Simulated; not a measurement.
**Formation energy and levels of the substitutional impurity Ti_Mg in MgF2 (P4_2/mnm)**

Wanted: the transition levels of a substitutional impurity in MgF2 (P4_2/mnm), from a cell of 72 host atoms with 1 Mg taken out and 1 Ti put in.

Method: place-levels on PBEsol runs: charge-transition levels and formation energies with image-charge correction and potential alignment at the atomic sites; PAW set soft_1.

## (1) The structure

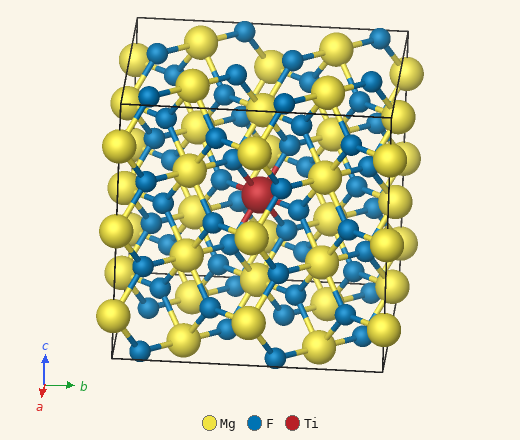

Start, viewed slightly off an axis; magnesium yellow, fluorine blue, titanium red. Some periodic images of atoms are drawn too.

The cell holds 72 atoms: 23 Mg, 48 F and 1 Ti. Cell: a = 9.279 Å, b = 9.279 Å, c = 9.191 Å, α = 90.0°, β = 90.0°, γ = 90.0°. It derives from MgF2 (space group P4_2/mnm). Nearest the centre at fractional (0.500, 0.500, 0.667): Ti68 at 0.00 Å, F15 at 1.99 Å, F71 at 1.99 Å, F28 at 2.00 Å, F54 at 2.00 Å, F34 at 2.00 Å, F48 at 2.00 Å, Mg62 at 3.06 Å.

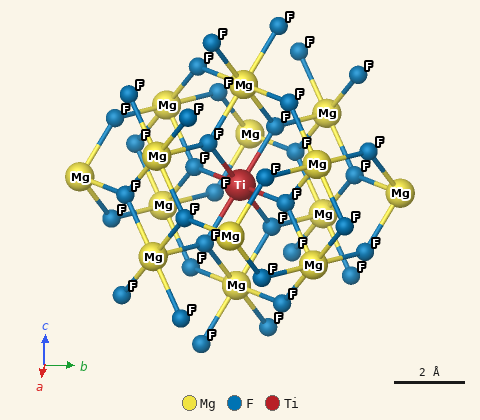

The atoms within 5 Å of the centre.

Known beforehand: the electronic dielectric constant, (2.03, 2.03, 2.06), and the static one, (5.73, 5.73, 4.84), from a response run on this crystal (DFPT, PBEsol) at that run's own cell.

The cell's shortest repeat is 9.2 Å.

## (2) Charge states

Levels follow from differences of total energies between charge states, each relaxed by itself.

Random displacements of about 0.05 Å break the site symmetry at the start, so that the relaxation can reach a distorted minimum if there is one. Forces are taken at one point at (¼, ¼, ¼). The cell holds 1 electron more than the neutral one, with a uniform background that keeps it neutral on the whole. The electron count is odd, so at least one spin is unpaired; this run locks the moment at 1 μB.

The sampling was tested on the host first: at the k-points planned (1x1x1 shifted 0.25 0.25 0.25) its energy lies 0.000 eV an atom from the dense-mesh value, under the bound of 0.02 eV set for this test; that bounds the host's error, not the defect's.

One state's input; the others differ in charge, spin, start and seed, and in occupations where the table says so.

qm1_M1.relax/input.yaml

```yaml
crystal:
  lattice:
    - [9.27873723, 0.0, 0.0]
    - [0.0, 9.27873723, 0.0]
    - [0.0, 0.0, 9.19092355]
  atoms:
    - { symbol: Mg, position: [0.25, 0.25, 0.16666667] }
    - { symbol: Mg, position: [0.0, 0.0, 0.0] }
[... 4 atom lines left out ...]
    - { symbol: Mg, position: [0.25, 0.25, 0.5] }
[... 5 atom lines left out ...]
    - { symbol: Mg, position: [0.25, 0.25, 0.83333333] }
[... 1 atom line left out ...]
    - { symbol: F, position: [0.34826869, 0.34826869, 0.66666667] }
[... 9 atom lines left out ...]
    - { symbol: Mg, position: [0.25, 0.75, 0.5] }
[... 2 atom lines left out ...]
    - { symbol: F, position: [0.40173131, 0.59826869, 0.5] }
[... 4 atom lines left out ...]
    - { symbol: F, position: [0.34826869, 0.84826869, 0.66666667] }
    - { symbol: F, position: [0.40173131, 0.59826869, 0.83333333] }
    - { symbol: F, position: [0.15173131, 0.65173131, 0.66666667] }
[... 7 atom lines left out ...]
    - { symbol: Mg, position: [0.75, 0.25, 0.5] }
[... 4 atom lines left out ...]
    - { symbol: F, position: [0.59826869, 0.40173131, 0.5] }
    - { symbol: Mg, position: [0.75, 0.25, 0.83333333] }
[... 1 atom line left out ...]
    - { symbol: F, position: [0.84826869, 0.34826869, 0.66666667] }
[... 1 atom line left out ...]
    - { symbol: F, position: [0.65173131, 0.15173131, 0.66666667] }
    - { symbol: F, position: [0.59826869, 0.40173131, 0.83333333] }
[... 1 atom line left out ...]
    - { symbol: Mg, position: [0.5, 0.5, 0.0] }
[... 4 atom lines left out ...]
    - { symbol: Mg, position: [0.75, 0.75, 0.5] }
    - { symbol: Mg, position: [0.5, 0.5, 0.33333333] }
[... 4 atom lines left out ...]
    - { symbol: Mg, position: [0.75, 0.75, 0.83333333] }
    - { symbol: Ti, position: [0.5, 0.5, 0.66666667], spin: 1.0 }
[... 2 atom lines left out ...]
    - { symbol: F, position: [0.65173131, 0.65173131, 0.66666667] }
    - { symbol: F, position: [0.59826869, 0.90173131, 0.83333333] }
  host:
    repeats: [2, 2, 3]
    atoms:
      - { symbol: Mg, position: [0.5, 0.5, 0.5] }
      - { symbol: Mg, position: [0.0, 0.0, 0.0] }
      - { symbol: F, position: [0.69653738, 0.69653738, 0.0] }
      - { symbol: F, position: [0.80346262, 0.19653738, 0.5] }
      - { symbol: F, position: [0.30346262, 0.30346262, 0.0] }
      - { symbol: F, position: [0.19653738, 0.80346262, 0.5] }
total_charge: -1
basis:
  ecutwfc: 420
  xc_grid: 2
hamiltonian:
  xc: pbesol
  pseudopotentials: { kind: paw, paw: { folder: soft_1 }, xc_functional: pbe }
kpoints:
  mp_grid: { grid: [1, 1, 1], shift: [0.25, 0.25, 0.25] }
magnetization:
  spin_polarized: true
  initial_magnetization: 1
  spin_locking: { lock_magnetization: hard }
scf:
  occupations: { method: fixed }
  max_iter: 80
output:
  forces: true
  charged_corrections:
    epsilon: [2.03, 2.03, 2.06]
    static_epsilon: [5.73, 5.73, 4.84]
    defect_position: [0.5, 0.5, 0.666667]
relax:
  f_tol: 0.02
  max_steps: 80
  random_displacement: { amplitude: 0.05, seed: 2441 }
checkpoint:
  write: "../qm1_M1.relax.run"
  compress: false
  write_wavefunctions: true
  write_every: 100000
```

Command:

```console
dft run input.yaml --threads 4 --pin off --max-ram 15073MiB --backend cpu --events-out ev --progress --plain --runs-dir out
```

The relaxed structure is kept and the sampling changed to a 2×2×2 shifted mesh.

The run of this state that the levels use, under PBEsol:

qm1_M1.point/input.yaml

```yaml
crystal:
  checkpoint: "../qm1_M1.relax.run"
  host: checkpoint
total_charge: -1
basis:
  ecutwfc: 420
  xc_grid: 2
hamiltonian:
  xc: pbesol
  pseudopotentials: { kind: paw, paw: { folder: soft_1 }, xc_functional: pbe }
kpoints:
  mp_grid: { grid: [2, 2, 2], shift: [0.5, 0.5, 0.5] }
magnetization:
  spin_polarized: true
  initial_magnetization: 1
  spin_locking: { lock_magnetization: hard }
scf:
  occupations: { method: fermi_dirac, width: 0.01 }
  max_iter: 80
output:
  forces: true
  eigenvalues: true
  charged_corrections:
    epsilon: [2.03, 2.03, 2.06]
    static_epsilon: [5.73, 5.73, 4.84]
    defect_position: [0.5, 0.5, 0.666667]
  eigenstates: { localisation: true }
  populations: true
  efg: {}
checkpoint:
  read: "../qm1_M1.relax.run"
  write: "../qm1_M1.point.run"
  compress: false
  write_wavefunctions: false
  write_every: 100000
```

Relaxations under PBEsol at one point at (¼, ¼, ¼); times on 4 threads of Arm Neoverse V2, shared host:

```csv
charge,moment (μB),occupations,outcome,steps,largest displacement against the far atoms (Å),time
−1,1,fixed,converged,4,0.11,2.6 min
−1,3,fixed,converged,6,0.16,4 min
0,0,fixed,not converged,-,-,65 s
0,0,fermi-dirac,converged,5,0.10,2.4 min
0,2,fixed,converged,5,0.11,2.6 min
+1,1,fixed,converged,4,0.07,2.4 min
+2,0,fixed,converged,5,0.13,1.9 min
```

Single points under PBEsol at a 2×2×2 shifted mesh; times on 4 threads of Arm Neoverse V2, shared host:

```
charge  moment (μB)  occupations    outcome     time
    −1            1  fermi-dirac  converged    9 min
    −1            3  fermi-dirac  converged  3.6 min
     0            0  fermi-dirac  converged  4.4 min
     0            2  fermi-dirac  converged  3.1 min
    +1            1  fermi-dirac  converged    3 min
    +2            0  fermi-dirac  converged     70 s
```

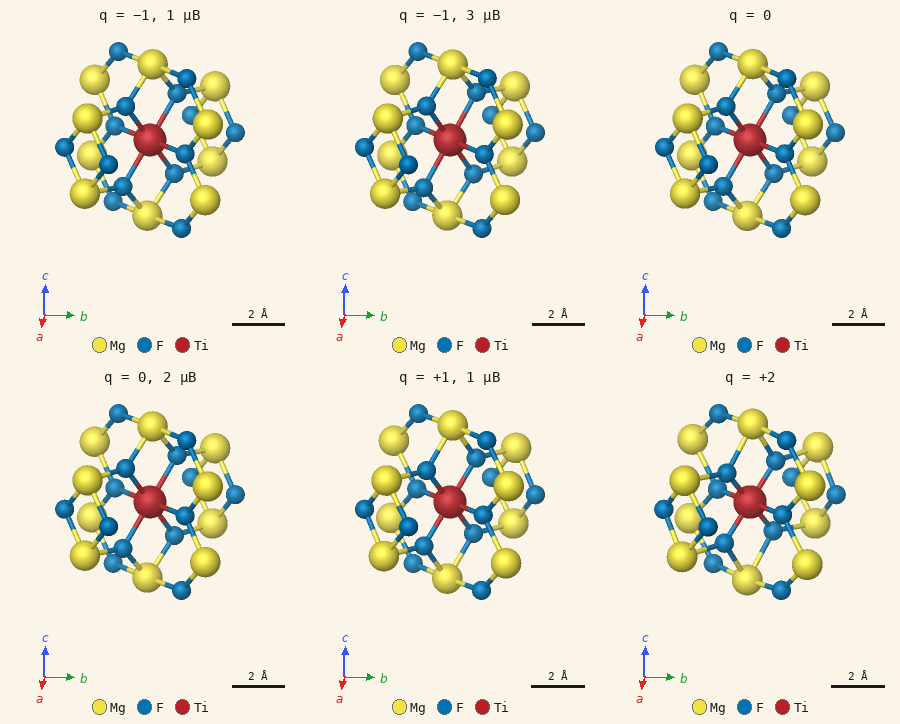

The structures near the centre after relaxation with PBEsol, by charge.

Distances (Å) from Ti68 to the nearest atoms after relaxation with PBEsol:

```csv
charge,moment (μB),1.,2.,3.,4.,5.,6.
−1,1,F 2.05,F 2.05,F 2.11,F 2.11,F 2.11,F 2.11
−1,3,F 2.09,F 2.09,F 2.14,F 2.14,F 2.15,F 2.15
0,0,F 2.03,F 2.03,F 2.09,F 2.09,F 2.09,F 2.09
0,2,F 2.05,F 2.05,F 2.11,F 2.11,F 2.11,F 2.11
+1,1,F 1.93,F 1.93,F 1.99,F 1.99,F 1.99,F 1.99
+2,0,F 1.87,F 1.87,F 1.88,F 1.88,F 1.88,F 1.88
```

## (3) Levels against the band edges, PBEsol

A charged cell interacts with its images and the background, and its potential has another zero than the host's. place-levels removes the first by a point-charge model, screened by the static dielectric constant since the ions have relaxed around the charge, and the second by comparing potentials at atoms far from the defect.

The host is a run of the defect-free crystal in the same cutoffs, grids and k-points, so that basis and sampling errors cancel in part in the differences. Its band edges come from a run of the primitive cell that searches the zone for them. The host is run in a cell of 18 atoms on a matching mesh. Chemical potentials are energies per atom of Mg (hcp) and Ti (hcp), run with the same functional and cutoff.

levels.point.yaml

```yaml
host:
  run: host.point.run
  levels_from: { run: edges.point.run }
states: [qm1_M1.point.run, qm1_M3.point.run, q0.point.run, q0_M2.point.run, qp1_M1.point.run, qp2.point.run]
geometry_from:
  qm1_M1.point.run: qm1_M1.relax.run
  qm1_M3.point.run: qm1_M3.relax.run
  q0.point.run: q0.relax_smeared.run
  q0_M2.point.run: q0_M2.relax.run
  qp1_M1.point.run: qp1_M1.relax.run
  qp2.point.run: qp2.relax.run
  host.point.run: host.relax.run
chemical_potentials:
  Mg:
    energy: -1912.054729
    dataset: "<sha256 of the dataset>"
  Ti:
    energy: -2473.899945
    dataset: <sha256 of the dataset>
epsilon: [2.03, 2.03, 2.06]
static_epsilon: [5.73, 5.73, 4.84]
vertical:
  - { from: qm1_M1.point.run, to: qm1_M1.point_neutral.run }
  - { from: qm1_M3.point.run, to: qm1_M3.point_neutral.run }
  - { from: qp1_M1.point.run, to: qp1_M1.point_neutral.run }
  - { from: qp2.point.run, to: qp2.point_neutral.run }
```

Command:

```console
dft place-levels levels.point.yaml -- --threads 4 --pin off --max-ram 15073MiB
```

Numbers of over 12 decimals in the logs are rounded to 6 here.

The program printed:

```text
[... repeated set-up lines and file paths are left out, and long positions are rounded to six places ...]
(+2/+1) 2.404 eV above the valence edge, 4.484 eV under the conduction edge
(+1/0) 5.234 eV above the valence edge, 1.654 eV under the conduction edge
(0/-1) 6.887 eV above the valence edge (+7.699 eV without the band-filling correction), 0.000 eV under the conduction edge
formation energy of charge +2: -4.793 eV with the Fermi level at the valence edge
formation energy of charge +1: -2.390 eV with the Fermi level at the valence edge
formation energy of charge 0: +2.844 eV with the Fermi level at the valence edge
formation energy of charge -1: +9.731 eV with the Fermi level at the valence edge
vertical -1 to 0: no energy, since no alignment is typed
  the change from vertical[0].from (qm1_M1.point.run) to vertical[0].to (qm1_M1.point_neutral.run): by its potential at epsilon [2.03, 2.03, 2.06] it stands at 0.501 0.500 0.668, with an rms radius of about 6.7 Å (4.0 4.0 3.7 Å across the planes of the cell's [...]
vertical -1 to 0: no energy, since no alignment is typed
  the change from vertical[1].from (qm1_M3.point.run) to vertical[1].to (qm1_M3.point_neutral.run): by its potential at epsilon [2.03, 2.03, 2.06] it stands at 0.500 0.499 0.667, with an rms radius of about 4.1 Å (2.3 2.4 2.3 Å across the planes of the cell's [...]
vertical +1 to 0: no energy, since no alignment is typed
  the change from vertical[2].from (qp1_M1.point.run) to vertical[2].to (qp1_M1.point_neutral.run): by its spins about the atoms it stands at 0.500 0.499 0.667, with an rms radius of about 1.6 Å (0.8 0.8 1.0 Å across the planes of the cell's vectors); [...]
vertical +2 to 0: no energy, since no alignment is typed
  the change from vertical[3].from (qp2.point.run) to vertical[3].to (qp2.point_neutral.run): by its potential at epsilon [2.03, 2.03, 2.06] it stands at 0.500 0.500 0.667, with an rms radius of about 3.2 Å (1.8 1.8 2.0 Å across the planes of the cell's [...]
  edges by pbesol of host.levels_from (edges.point.run), its mesh sampled to repeats of 27.57 Å (the valence edge +0.099 eV and the conduction edge -0.585 eV from those of the host's own run), gap 6.887 eV; the host is sampled to repeats of 26.12 Å
  the defect's cells are sampled to repeats of 26.12 Å, like sampling
  charge +2: -85001.8204 eV with its correction of +1.789 eV, at epsilon [5.73, 5.73, 4.84], aligned at sites: +0.0805 eV, mean over 37 atomic sites at or beyond 4.60 Å from the defect at [0.5000, 0.5000, 0.6667], with +0.000000 for the charge's moments and [...]
  charge +1: -84997.2118 eV with its correction of +0.521 eV, at epsilon [5.73, 5.73, 4.84], aligned at sites: +0.1137 eV, mean over 37 atomic sites at or beyond 4.60 Å from the defect at [0.5000, 0.5000, 0.6667], with +0.000000 for the charge's moments and [...]
  charge 0: +0.000 eV for its dipole among its images, +0.000 omitted
  charge -1: -84979.8695 eV with its correction of +0.197 eV, at epsilon [5.73, 5.73, 4.84], aligned at sites: +0.2102 eV, mean over 37 atomic sites at or beyond 4.60 Å from the defect at [0.5000, 0.5000, 0.6667], with -0.013998 for the charge's moments and [...]
  charge 0: states[2] (q0.point.run) stands 0.964 eV higher, with a moment of 0.00 μB against 2.00
  states[2] (q0.point.run): levels filled in part (TS 0.032 eV): its energy is of no whole electron's
  charge -1: states[0] (qm1_M1.point.run) stands 0.042 eV higher, with a moment of 1.00 μB against 3.00
  of states[5] (qp2.point.run): it parts from the run at its places by a charge that spreads by about 2 Å along one vector (1.6 Å or more is wide), by its potential at epsilon [2.03, 2.03, 2.06], taken for that of held ions (one typed too small widens it), [...]
  of states[4] (qp1_M1.point.run): its alignment with the host at atomic sites is doubtful: the mean over the far sites moves by +0.0663 eV from their farther parts to their nearer, more than 0.05 eV. [...]
  of states[3] (q0_M2.point.run): stability_check_not_made
  of states[1] (qm1_M3.point.run): it parts from the run at its places by a charge that spreads by about 2.4 Å along one vector (1.6 Å or more is wide), by its potential at epsilon [2.03, 2.03, 2.06], taken for that of held ions (one typed too small widens [...]
  of states[0] (qm1_M1.point.run): it parts from the run at its places by a charge that spreads by about 4 Å along one vector (1.6 Å or more is wide), by its potential at epsilon [2.03, 2.03, 2.06], taken for that of held ions (one typed too small widens it), [...]
  of vertical[0].from (qm1_M1.point.run): its moments are held at its close (magnetization.spin_locking), by a field of 0.218 eV a Bohr magneton, and its energy and levels are of the state that this holds: a run that lets them go can end lower; [...]
  vertical[0].to (qm1_M1.point_neutral.run): levels filled in part (TS 0.033 eV): its energy is of no whole electron's
  of vertical[1].from (qm1_M3.point.run): it parts from the run at its places by a charge that spreads by about 2.4 Å along one vector (1.6 Å or more is wide), by its potential at epsilon [2.03, 2.03, 2.06], taken for that of held ions (one typed too small [...]
  vertical[1].to (qm1_M3.point_neutral.run): levels filled in part (TS 0.034 eV): its energy is of no whole electron's
  of vertical[2].from (qp1_M1.point.run): its displacements don't fall off away from the defect: farther atoms stand 0.014 Å off the host's places. [...]
  vertical[2].to (qp1_M1.point_neutral.run): levels filled in part (TS 0.027 eV): its energy is of no whole electron's
  of vertical[2].to (qp1_M1.point_neutral.run): its displacements don't fall off away from the defect: farther atoms stand 0.014 Å off the host's places. [...]
  of vertical[3].from (qp2.point.run): its displacements don't fall off away from the defect: farther atoms stand 0.019 Å off the host's places. [...]
  vertical[3].to (qp2.point_neutral.run): levels filled in part (TS 0.020 eV): its energy is of no whole electron's
  of vertical[3].to (qp2.point_neutral.run): its displacements don't fall off away from the defect: farther atoms stand 0.019 Å off the host's places. [...]
```

It took 0.6 s on 4 threads of Arm Neoverse V2, shared host.

Levels between the charges placed, in eV above the valence top:

```csv
,gap (eV),(+2/+1),(+1/0),(0/−1)
PBEsol,6.89,2.40,5.23,6.89
```

Corrections by state:

```csv
charge,moment (μB),image terms and alignment (eV),band filling (eV),ε used,"over the lowest of its charge, as the program ranks them, band filling apart (eV)"
+2,0.0,1.789,-,"principal values (4.84, 5.73, 5.73)",0.000
+1,1.0,0.521,-,"principal values (4.84, 5.73, 5.73)",0.000
0,2.0,0.000,-,-,0.000
−1,3.0,0.197,-0.811,"principal values (4.84, 5.73, 5.73)",0.000
0,0.0,0.000,-,-,0.964
−1,1.0,0.150,-,"principal values (4.84, 5.73, 5.73)",0.042
```

The charged structures listed were also run neutral, and place-levels reads from each pair, by the potential or the spins, how wide the charge is by which they differ; that can be the carrier of either run.

```csv
charge,rms radius (Å),spread where it is widest against the cell (Å),wide from (Å),reading
+2,3.2,1.97,1.59,wide
+1,1.6,1.02,1.59,narrow
−1,4.1,2.41,1.61,wide
```

The neutral runs of these pairs need not share the spin of the lowest neutral state, and very wide values only mean spread over the cell.

From the program's caveats on the states, each cut to its opening words:

- charge +2: it parts from the run at its places by a charge that spreads by about 2 Å along one vector (1.6 Å or more is wide), by its potential at epsilon [2.03, 2.03, [...]
- charge +2: its alignment with the host at atomic sites is doubtful: the mean over the far sites moves by +0.1213 eV from their farther parts to their nearer, more than [...]
- charge +2: its displacements don't fall off away from the defect: farther atoms stand 0.019 Å off the host's places
- charge +1 (1 μB): its alignment with the host at atomic sites is doubtful: the mean over the far sites moves by +0.0663 eV from their farther parts to their nearer, more than [...]
- charge +1 (1 μB): its displacements don't fall off away from the defect: farther atoms stand 0.014 Å off the host's places
- charge +1 (1 μB), 0 (2 μB), −1 (1 μB): flagged: stability check not made
- charge −1 (3 μB): it parts from the run at its places by a charge that spreads by about 2.4 Å along one vector (1.6 Å or more is wide), by its potential at epsilon [2.03, 2.03, [...]
- charge −1 (3 μB): a band-filling correction moves a carrier to the host's band edge, which changes its energy by -0.811 eV
- charge −1 (1 μB): it parts from the run at its places by a charge that spreads by about 4 Å along one vector (1.6 Å or more is wide), by its potential at epsilon [2.03, 2.03, [...]
- charge −1 (1 μB): its moments are held at its close (magnetization.spin_locking), by a field of 0.218 eV a Bohr magneton, and its energy and levels are of the state that this [...]

Chemical potentials of the elements' reference phases, run alike. Formation energy by charge state (elemental references; gap 6.89 eV):

```csv
charge,at valence top (eV),at conduction bottom (eV),correction included (eV)
+2,-4.79,8.98,1.79
+1,-2.39,4.50,0.52
0,2.84,2.84,0.00
−1,9.73,2.84,-0.61
```

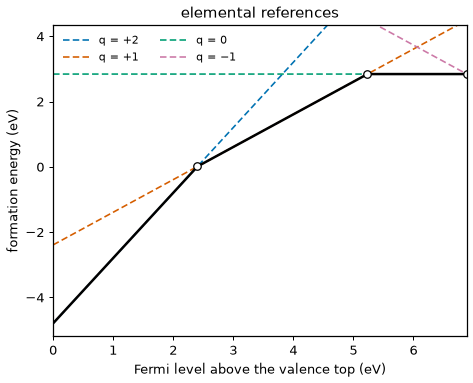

Formation energy against Fermi level; the thick line follows the lowest charge state and circles mark the transition levels.

## (4) Outcome

```yaml
gap_of_the_host: 6.89 eV (PBEsol)
level_plus_2_plus_1: 2.40 eV above the valence top
level_plus_1_over_0: 5.23 eV above the valence top
level_0_minus_1: 6.89 eV above the valence top, at the conduction bottom (7.70 eV above the valence top without the band-filling term)
lowest_of_the_charges_placed_just_above_the_valence_top_0p02_ev: +2
lowest_of_the_charges_placed_just_below_the_conduction_bottom_0p02_ev: 0
lowest_formation_energy_at_mid_gap_of_the_charges_run_elemental_references: 1.05 eV
```

What this shows: Of the charges placed (−1, 0, +1 and +2), the lowest changes at 2.40 eV (+2/+1) and 5.23 eV (+1/0) above the valence top, in a gap of 6.89 eV. Charges above +2 were not placed, so these runs say nothing of levels that involve them. States placed: +2 at 0 μB; +1 at 1 μB; 0 at 2 μB and 0 μB; −1 at 3 μB and 1 μB. Other spin states or structures, where not listed, weren't placed. The program finds carriers beyond a band edge of the host and adds a band-filling term at charge −1 (-0.81 eV); steps to such a charge show no bound level, and a defect level inside a band would be read the same way. Corrections reach 1.8 eV, so the cell is small for these charges and their levels are rough. Ti is taken at its element; compounds, which aren't counted here, bound the chemical potentials and would shift these formation energies. The program doubts the alignment of potentials for at least one state, a sign that the cell is small. What this leaves open: PBEsol makes the gap too small and tends to spread out bound carriers; where a gas molecule sets a chemical potential or the host's formation energy, its binding is uncorrected.

[Logs are printed without paths, hosts, clocks, repeated set-up lines and the standing remarks that a program may print on its own settings, such as how far it seeks lower states.]

[Hosts, paths, dates, database ids (printed as entryN), source tags and the programs' standing remarks are cut or masked in the printed files.]

[Where a table of states has a column of steps, it counts the stored structures, which are thinned; the runs took as many ionic steps or more.]

[A defect's name tells the site on which it was built; relaxed atoms can leave that site.]

[For some hosts the program warned that the k-mesh of the response run may be too coarse for force constants and the static dielectric constant; such warnings are not shown here.]
